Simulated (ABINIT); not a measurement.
Two runs on AlN (P6_3/mmc).

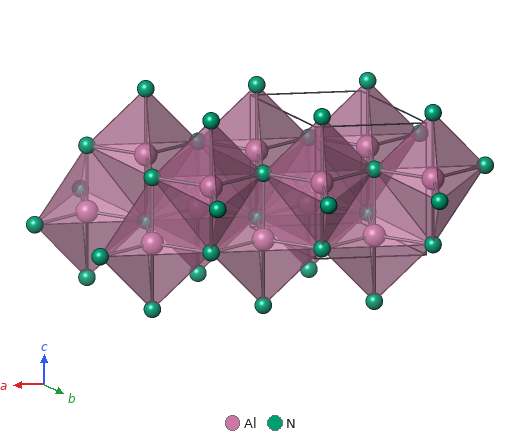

The structure (aluminium pink, nitrogen teal). 3×2×1 cells are drawn. Some periodic images of atoms are drawn too.

Symmetry: P6_3/mmc, No. 194, hexagonal system. Conventional cell: a = 3.312 Å, b = 3.312 Å, c = 4.188 Å, α = 90.00°, β = 90.00°, γ = 120.00°. Nearest to Al lie 5 N at 1.91 to 2.09 Å. Nearest to N lie 5 Al at 1.91 to 2.09 Å. Farther neighbours and most contacts between anions are not listed.

```xyz
4
Lattice="3.3121 0.0000 0.0000 -1.6561 2.8684 0.0000 0.0000 0.0000 4.1876" Properties=species:S:1:pos:R:3 pbc="T T T"
Al    0.0000    1.9123    3.1407
Al    1.6561    0.9561    1.0469
N     0.0000    1.9123    1.0469
N     1.6561    0.9561    3.1407
```

The cell and positions are those that the Materials Project relaxed with its own functionals (PBE, PBE+U or r2SCAN), kept fixed. This is not the form that AlN usually takes at ambient conditions.

The first (ABINIT, G0W0 on LDA, norm-conserving files, 3×3×2 mesh, 34 bands, screening to 106.1 eV, Godby-Needs plasmon pole) moved the gap on the mesh from 3.30 eV to 4.40 eV.

Question: What gap does the second give (ABINIT, evGW0 on LDA, norm-conserving files, 3×3×2 mesh, 34 bands, screening to 106.1 eV, Godby-Needs plasmon pole, carried to self-consistency)?

4.59 eV, that is +0.19 eV from the first. Updating the levels in G widens the gap a little.

The 3×3×2 mesh is coarse for this cell, which bears on the long-range parts of exchange and screening.

Wall times in the study that this comes from, which may hold more runs than are used here (ABINIT, LDA, AlN, 4 atoms, cutoff 36 Ha), all on 4 MPI ranks of Arm Neoverse V1, shared host:

| run | k-mesh | bands | screening cutoff | frequencies | runs | wall time |
| --- | --- | --- | --- | --- | --- | --- |
| SCF | 6×6×6 | – | – | – | 1 | 11 s |
| states at fixed density | 3×3×2 | 38 | – | – | 1 | 6.3 s |
| screening | 3×3×2 | 34 | 3.9 Ha | plasmon pole | 1 | 3.7 s |
| G0W0 self-energy | 3×3×2 | 34 | 3.9 Ha | plasmon pole | 1 | 2.5 s |
| evGW0 self-energy, one cycle | 3×3×2 | 34 | 3.9 Ha | plasmon pole | 3 | 11 s each |

Each time is that of one step. Some steps read the files of earlier runs, which need not all be listed here.

[Paths, hosts, dates, memory and timing lines, banners, echoed tables and standing remarks are left out of the program output.]

[Logs are printed without paths, hosts, clocks, repeated set-up lines and the standing remarks that a program may print on its own settings, such as how far it seeks lower states.]

[Runs of the session that timed out or met a known fault of the program may be left out.]

[Hosts, paths, dates, database ids (printed as entryN), source tags and the programs' standing remarks are cut or masked in the printed files.]

[G0W0 gaps are taken among the corrected bands and points alone; a level outside them can change the order at an edge.]

[Where the unnamed code stands beside ABINIT at settings called matched, ABINIT's density can come from a denser mesh and the files from another edition; pairs whose starting gaps differed by over 0.03 eV were left out, so agreement reads better than it is.]
